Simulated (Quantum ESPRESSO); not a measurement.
SiC: single-point calculation (part 1 of 2)

SiC (P6₃mc, 4 atoms in the cell), computed with Kohn-Sham DFT of a periodic cell, BHandHLYP, SG15 PBE 1.2, no spin polarisation (Quantum ESPRESSO 7.5).

The structure derives from an entry of the Crystallography Open Database. The volume is scaled by 0.98.

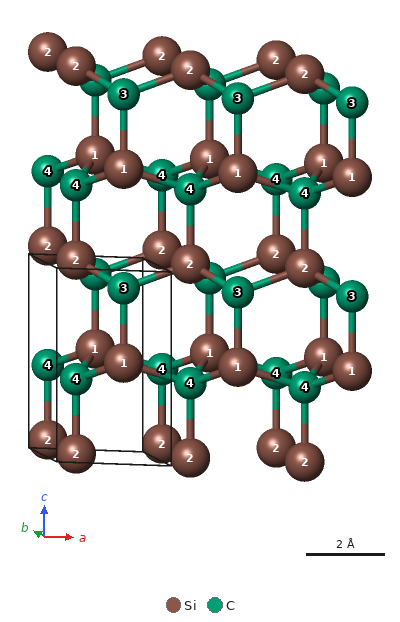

Figure 1. The structure as given in the input (ball-and-stick view of the cell of the calculation, repeated 3 × 2 × 2, seen at an oblique angle; atoms are numbered from 1 in the order of the input). Near neighbours in the crystal (not all of them lie inside the picture): Si has 4 C at 1.86 to 1.93 Å; C has 4 Si at 1.86 to 1.93 Å.

Input:
```
&CONTROL
  calculation = 'scf'
  prefix = 'pwscf'
  outdir = './tmp'
  pseudo_dir = './pseudo'
  tprnfor = .true.
  tstress = .true.
  disk_io = 'nowf'
/
&SYSTEM
  ibrav = 0
  nat = 4
  ntyp = 2
  ecutwfc = 70
  nbnd = 12
  input_dft = 'bhandhlyp'
  occupations = 'fixed'
  nqx1 = 4
  nqx2 = 4
  nqx3 = 2
  ecutfock = 140
/
&ELECTRONS
  conv_thr = 1d-07
  electron_maxstep = 120
  mixing_beta = 0.5
  adaptive_thr = .true.
/
ATOMIC_SPECIES
Si    28.0850 Si_ONCV_PBE-1.2.upf
C     12.0110 C_ONCV_PBE-1.2.upf
CELL_PARAMETERS angstrom
   3.0553550827    0.0000000000    0.0000000000
  -1.5276775413    2.6460151191    0.0000000000
   0.0000000000    0.0000000000    5.0141197845
ATOMIC_POSITIONS crystal
Si     0.6666666667    0.3333333333    0.5000000000
Si     0.3333333333    0.6666666667    0.0000000000
C      0.6666666667    0.3333333333    0.8850000000
C      0.3333333333    0.6666666667    0.3850000000
K_POINTS automatic
4 4 2 0 0 0
```

Run as:
```bash
OMP_NUM_THREADS=1 mpirun -n 2 pw.x -in pw.in > pw.out
```

Output:
```
This program is part of the open-source Quantum ESPRESSO suite
     for quantum simulation of materials; please cite
         "P. Giannozzi et al., J. Phys.:Condens. Matter 21 395502 (2009);
         "P. Giannozzi et al., J. Phys.:Condens. Matter 29 465901 (2017);
         "P. Giannozzi et al., J. Chem. Phys. 152 154105 (2020);
          URL
     in publications or presentations arising from this work. More details at

     IMPORTANT: XC functional enforced from input :
     Exchange-correlation= BHANDHLYP
                           (   6   4  42   3   0   0   0)
     EXX-fraction              =        0.50
     Any further DFT definition will be discarded
     Please, verify this is what you really want

     Message from routine setup:
     using ibrav=0 with symmetry is DISCOURAGED, use correct ibrav instead

     Subspace diagonalization in iterative solution of the eigenvalue problem:
     a serial algorithm will be used

     EXX: q-point mesh:     4    4    2
     EXX: setup a grid of 32 q-points centered on each k-point
     (k+q)-points:
   0.0000000   0.0000000   0.0000000         1    1
   0.0000000   0.0000000  -0.3046751         2    1
   0.0000000   0.2886751   0.0000000         3    1
   0.0000000   0.2886751  -0.3046751         4    1
   0.0000000  -0.5773503   0.0000000         5    1
   0.0000000  -0.5773503  -0.3046751         6    1
  -0.0000000  -0.2886751   0.0000000         3   -1
   0.0000000  -0.2886751   0.3046751         4   -1
   0.2500000   0.1443376   0.0000000         3    3
   0.2500000   0.1443376  -0.3046751         4    3
   0.2500000   0.4330127   0.0000000         7    1
   0.2500000   0.4330127  -0.3046751         8    1
   0.2500000  -0.4330127  -0.0000000         7   -4
   0.2500000  -0.4330127   0.3046751         8   -4
   0.2500000  -0.1443376  -0.0000000         3   -4
   0.2500000  -0.1443376   0.3046751         4   -4
  -0.5000000  -0.2886751   0.0000000         5    3
  -0.5000000  -0.2886751  -0.3046751         6    3
  -0.5000000   0.0000000   0.0000000         7   -3
  -0.5000000   0.0000000   0.3046751         8   -3
   0.5000000  -0.2886751   0.0000000         5    4
   0.5000000  -0.2886751  -0.3046751         6    4
   0.5000000  -0.0000000   0.0000000         7    3
   0.5000000  -0.0000000  -0.3046751         8    3
  -0.2500000  -0.1443376   0.0000000         3   -3
  -0.2500000  -0.1443376   0.3046751         4   -3
  -0.2500000   0.1443376   0.0000000         3    4
  -0.2500000   0.1443376  -0.3046751         4    4
  -0.2500000   0.4330127   0.0000000         7    4
  -0.2500000   0.4330127  -0.3046751         8    4
  -0.2500000  -0.4330127   0.0000000         7   -1
  -0.2500000  -0.4330127   0.3046751         8   -1

     --------------------
     sticks:   dense  smooth     PW     G-vecs:    dense   smooth      PW
     Min         324     324     99                10830    10830    1714
     Max         325     325    100                10833    10833    1715
     Sum         649     649    199                21663    21663    3429

     Using Slab Decomposition

     bravais-lattice index     =            0
     lattice parameter (alat)  =       5.7738  a.u.
     unit-cell volume          =     273.5554 (a.u.)^3
     number of atoms/cell      =            4
     number of atomic types    =            2
     number of electrons       =        16.00
     number of Kohn-Sham states=           12
     kinetic-energy cutoff     =      70.0000  Ry
     charge density cutoff     =     280.0000  Ry
     cutoff for Fock operator  =     140.0000  Ry
     scf convergence threshold =      1.0E-07
     mixing beta               =       0.5000
     number of iterations used =            8  plain     mixing
     Exchange-correlation= BHANDHLYP
                           (   6   4  42   3   0   0   0)
     EXX-fraction              =        0.50

     celldm(1)=   5.773784  celldm(2)=   0.000000  celldm(3)=   0.000000
     celldm(4)=   0.000000  celldm(5)=   0.000000  celldm(6)=   0.000000

     crystal axes: (cart. coord. in units of alat)
               a(1) = (   1.000000   0.000000   0.000000 )
               a(2) = (  -0.500000   0.866025   0.000000 )
               a(3) = (   0.000000   0.000000   1.641092 )

     reciprocal axes: (cart. coord. in units 2 pi/alat)
               b(1) = (  1.000000  0.577350 -0.000000 )
               b(2) = (  0.000000  1.154701  0.000000 )
               b(3) = (  0.000000 -0.000000  0.609350 )

     PseudoPot. # 1 for Si read from file:
     Si_ONCV_PBE-1.2.upf
     Pseudo is Norm-conserving, Zval =  4.0
     Generated using ONCVPSP code by D. R. Hamann
     Using radial grid of  602 points,  4 beta functions with:
                l(1) =   0
                l(2) =   0
                l(3) =   1
                l(4) =   1

     PseudoPot. # 2 for C  read from file:
     C_ONCV_PBE-1.2.upf
     Pseudo is Norm-conserving, Zval =  4.0
     Generated using ONCVPSP code by D. R. Hamann
     Using radial grid of  602 points,  4 beta functions with:
                l(1) =   0
                l(2) =   0
                l(3) =   1
                l(4) =   1

     atomic species   valence    mass     pseudopotential
     Si                4.00    28.08500     Si( 1.00)
     C                 4.00    12.01100     C ( 1.00)

     12 Sym. Ops. (no inversion) found ( 6 have fractional translation)

   Cartesian axes

     site n.     atom                  positions (alat units)
         1        Si     tau(   1) = (   0.5000000   0.2886751   0.8205462  )
         2        Si     tau(   2) = (  -0.0000000   0.5773503   0.0000000  )
         3        C      tau(   3) = (   0.5000000   0.2886751   1.4523667  )
         4        C      tau(   4) = (  -0.0000000   0.5773503   0.6318205  )

     number of k points=     8
                       cart. coord. in units 2pi/alat
        k(    1) = (   0.0000000   0.0000000   0.0000000), wk =   0.0625000
        k(    2) = (   0.0000000   0.0000000  -0.3046751), wk =   0.0625000
        k(    3) = (   0.0000000   0.2886751   0.0000000), wk =   0.3750000
        k(    4) = (   0.0000000   0.2886751  -0.3046751), wk =   0.3750000
        k(    5) = (   0.0000000  -0.5773503   0.0000000), wk =   0.1875000
        k(    6) = (   0.0000000  -0.5773503  -0.3046751), wk =   0.1875000
        k(    7) = (   0.2500000   0.4330127   0.0000000), wk =   0.3750000
        k(    8) = (   0.2500000   0.4330127  -0.3046751), wk =   0.3750000

     Dense  grid:    21663 G-vectors     FFT dimensions: (  32,  32,  54)

     EXX: ACE will be initialized later

     Initial potential from superposition of free atoms

     starting charge      15.8936, renormalised to      16.0000
     Starting wfcs are random

     Self-consistent Calculation

     iteration #  1     ecut=    70.00 Ry     beta= 0.50
     Davidson diagonalization with overlap
     ethr =  1.00E-02,  avg # of iterations =  9.4

     total energy              =     -38.75529843 Ry
     estimated scf accuracy    <       0.89861668 Ry

     iteration #  2     ecut=    70.00 Ry     beta= 0.50
     Davidson diagonalization with overlap
     ethr =  5.62E-03,  avg # of iterations =  2.0

     total energy              =     -38.92333305 Ry
     estimated scf accuracy    <       0.01989872 Ry

     iteration #  3     ecut=    70.00 Ry     beta= 0.50
     Davidson diagonalization with overlap
     ethr =  1.24E-04,  avg # of iterations =  4.5

     total energy              =     -38.92720770 Ry
     estimated scf accuracy    <       0.00636171 Ry

     iteration #  4     ecut=    70.00 Ry     beta= 0.50
     Davidson diagonalization with overlap
     ethr =  3.98E-05,  avg # of iterations =  2.0

     total energy              =     -38.92789440 Ry
     estimated scf accuracy    <       0.00147744 Ry

     iteration #  5     ecut=    70.00 Ry     beta= 0.50
     Davidson diagonalization with overlap
     ethr =  9.23E-06,  avg # of iterations =  4.1

     End of self-consistent calculation

          k = 0.0000 0.0000 0.0000 (  2743 PWs)   bands (ev):

    -5.8270  -2.3253   1.3056   8.3371   8.3371   9.5888   9.5888   9.8855
    14.9301  16.3664  16.7682  16.7692

          k = 0.0000 0.0000-0.3047 (  2726 PWs)   bands (ev):

    -4.6329  -4.6329   5.5201   5.5201   8.9155   8.9155   8.9155   8.9155
    16.0286  16.0291  17.4318  17.4320

          k = 0.0000 0.2887 0.0000 (  2717 PWs)   bands (ev):

    -4.7553  -1.4507   2.2315   4.6491   6.7143   7.1775   8.9897   8.9981
    14.1710  15.9857  17.2710  17.9731

          k = 0.0000 0.2887-0.3047 (  2698 PWs)   bands (ev):

    -3.5989  -3.5989   4.7837   4.7837   6.9025   6.9025   7.9541   7.9541
    14.6374  14.6376  17.3715  17.3717

          k = 0.0000-0.5774 0.0000 (  2698 PWs)   bands (ev):

    -2.4890  -1.0188   1.9650   3.4084   4.5589   6.3960   6.7484   8.4128
    12.8652  14.3869  17.0172  17.4548

          k = 0.0000-0.5774-0.3047 (  2700 PWs)   bands (ev):

    -1.6227  -1.6227   1.5246   1.5246   7.2409   7.2409   7.5952   7.5952
    13.4471  13.4471  15.2545  15.2546

          k = 0.2500 0.4330 0.0000 (  2706 PWs)   bands (ev):

    -2.8167  -0.5800   2.6059   3.7665   4.5336   4.9906   6.7276   7.3351
    13.4722  16.8421  17.8292  18.0848

          k = 0.2500 0.4330-0.3047 (  2710 PWs)   bands (ev):

    -1.8341  -1.8341   2.6529   2.6529   5.1495   5.1495   7.8565   7.8565
    14.8944  14.8946  16.9703  16.9708

     highest occupied, lowest unoccupied level (ev):     9.8855   12.8652

!    total energy              =     -38.92788876 Ry
     estimated scf accuracy    <       0.00019209 Ry

     convergence has been achieved in   5 iterations

     Using ACE for calculation of exact exchange

     EXX grid:     7583 G-vectors     FFT dimensions: (  24,  24,  36)
     ACE projected onto    12 (nbndproj) and applied to    12 (nbnd) bands

     EXX: now go back to refine exchange calculation

     Self-consistent Calculation

     iteration #  1     ecut=    70.00 Ry     beta= 0.50
     Davidson diagonalization with overlap
     ethr =  9.23E-06,  avg # of iterations =  4.5

     total energy              =     -38.95566297 Ry
     estimated scf accuracy    <       0.00108743 Ry

     iteration #  2     ecut=    70.00 Ry     beta= 0.50
     Davidson diagonalization with overlap
     ethr =  6.80E-06,  avg # of iterations =  1.0

     End of self-consistent calculation

          k = 0.0000 0.0000 0.0000 (  2743 PWs)   bands (ev):

   -11.1288  -7.0887  -2.4283   6.0291   6.0291   7.5744   7.5745   7.9317
    16.7802  18.4092  18.6918  18.6925

          k = 0.0000 0.0000-0.3047 (  2726 PWs)   bands (ev):

    -9.7383  -9.7383   2.6482   2.6482   6.7401   6.7401   6.7403   6.7403
    17.9723  17.9728  19.4488  19.4490

          k = 0.0000 0.2887 0.0000 (  2717 PWs)   bands (ev):

    -9.8687  -6.0685  -1.2885   1.6277   4.0558   4.6331   6.8271   6.9205
    15.7777  17.8434  19.4634  20.0950

          k = 0.0000 0.2887-0.3047 (  2698 PWs)   bands (ev):

    -8.5237  -8.5237   1.7121   1.7122   4.3639   4.3639   5.5777   5.5777
    16.2973  16.2974  19.4343  19.4347

          k = 0.0000-0.5774 0.0000 (  2698 PWs)   bands (ev):

    -7.2500  -5.5511  -1.6516   0.0780   1.5180   3.6788   4.2994   6.1143
    14.3060  15.9909  19.0340  19.4537

          k = 0.0000-0.5774-0.3047 (  2700 PWs)   bands (ev):

    -6.2657  -6.2657  -2.1530  -2.1530   4.7071   4.7071   5.1830   5.1830
    14.9294  14.9294  16.9937  16.9939

          k = 0.2500 0.4330 0.0000 (  2706 PWs)   bands (ev):

    -7.6093  -5.0888  -0.7918   0.5327   1.5224   2.0253   4.1064   4.9359
    14.8979  18.8109  20.0437  20.3886

          k = 0.2500 0.4330-0.3047 (  2710 PWs)   bands (ev):

    -6.4903  -6.4903  -0.8301  -0.8300   2.2636   2.2636   5.5020   5.5020
    16.5852  16.5855  18.9829  18.9838

     highest occupied, lowest unoccupied level (ev):     7.9317   14.3060

!    total energy              =     -38.95565957 Ry
     estimated scf accuracy    <       0.00017066 Ry

     convergence has been achieved in   2 iterations

     Using ACE for calculation of exact exchange
     ACE projected onto    12 (nbndproj) and applied to    12 (nbnd) bands

     total energy              =     -38.95774801 Ry
     Harris-Foulkes estimate   =     -38.95782509 Ry
     est. exchange err (dexx)  =       0.00208844 Ry
     - averaged Fock potential =      11.11624036 Ry
     + Fock energy (ACE)       =      -5.56789335 Ry

     scf convergence threshold =          2.1E-04 Ry

     EXX: now go back to refine exchange calculation

     Self-consistent Calculation

     iteration #  1     ecut=    70.00 Ry     beta= 0.50
     Davidson diagonalization with overlap
     ethr =  6.80E-06,  avg # of iterations =  2.1

     Threshold (ethr) on eigenvalues was too large:
     Diagonalizing with lowered threshold
```

The BHandHLYP single point behind this (4 atoms in its input) needed 54 s of wall time on 2 MPI ranks of Arm Neoverse V2. The host was shared, so the time is rough.
